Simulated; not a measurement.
A Fermi-surface calculation for MnCo in space group Pm-3m.

The calculation's input:

```yaml
crystal:
  lattice:
    - [2.8536, 0.0, 0.0]
    - [0.0, 2.8536, 0.0]
    - [0.0, 0.0, 2.8536]
  atoms:
    - { symbol: Mn, position: [0.0, 0.0, 0.0], spin: 4.0 }
    - { symbol: Co, position: [0.5, 0.5, 0.5], spin: 3.0 }
basis:
  ecutwfc: 420
kpoints:
  mp_grid: { grid: [14, 14, 14] }
hamiltonian:
  xc: pbe
scf:
  occupations: { method: gaussian, width: 0.05 }
output:
  forces: true
  eigenvalues: true
  eigenstates:
    nscf_kmesh: { grid: [34, 34, 34] }
    top_band: c6
    de_dk: true
    localisation: true
  stress: true
  populations: true
checkpoint:
  write: ck
  compress: false
  write_wavefunctions: false
  write_every: 100000
magnetization:
  spin_polarized: true
```

Command:

```sh
dft run input.yaml --threads 1 --pin off --max-ram 3072MiB --backend cpu --events-out ev --progress --plain --runs-dir out
```

Method: DFT PBE, scalar-relativistic, plane waves, PAW; levels and slopes on a dense k mesh at the converged density. Collinear spin polarisation. Mesh 34×34×34, interpolated with the band slopes. Unrelaxed database geometry. The cell comes from a database of computed structures, not from a measurement.

Six bands cross the Fermi level; this is a three-dimensional metal. The density of states at the Fermi level is 1.7 states/eV per primitive cell. The intraband plasma frequency is 5.0 eV in all directions.

Spin-up band 17: one hole pocket centred at Γ (0.45 % of the zone) and three hole pockets centred at M (each 0.35 % of the zone); mean Fermi speed 5.6 × 10⁵ m/s; weight Mn (52 %) and Co (48 %).
Spin-up band 18: three hole pockets centred at M (each 3.9 % of the zone) and one hole pocket centred at Γ (1.2 % of the zone); weight Mn (59 %) and Co (41 %).
Spin-up band 19: an open electron network that joins neighbouring zones in all directions (16 % of the zone); weight Mn (55 %) and Co (45 %).
Spin-down band 13: three hole pockets centred at M (each 0.27 % of the zone); mean Fermi speed 5.9 × 10⁵ m/s; weight Co (63 %) and Mn (37 %).
Spin-down band 14: three hole pockets centred at M (each 0.47 % of the zone); mean Fermi speed 5.5 × 10⁵ m/s.
Spin-down band 15: three electron pockets centred at X (each 0.24 % of the zone).
A pocket cut by a face of the zone is counted once with the part on the opposite face.
Weights are shares of the states' density in the atoms' Voronoi cells.

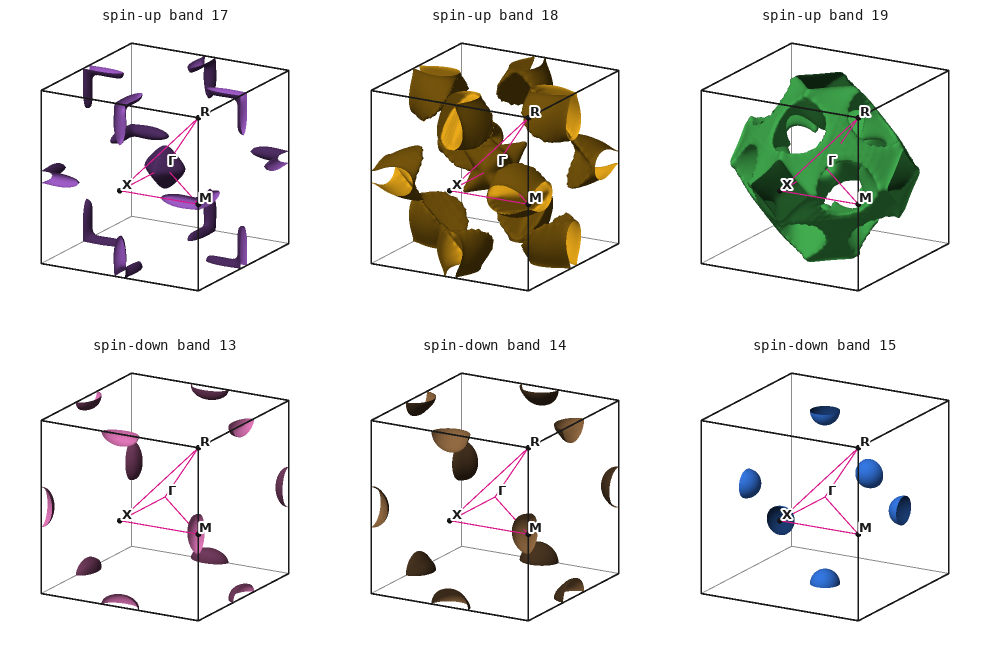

Each panel holds one band. The brighter face of a sheet looks towards empty states.

The run ends with a net moment of 4.0 μB a cell, the order reached from its starting moments, not necessarily the lowest. Necks and pockets thinner than about two mesh steps aren't resolved, so separate pockets may in truth be joined.

Cost: 50 s on 1 thread of Arm Neoverse V2, with other jobs on the host, peak memory 0.73 GiB.
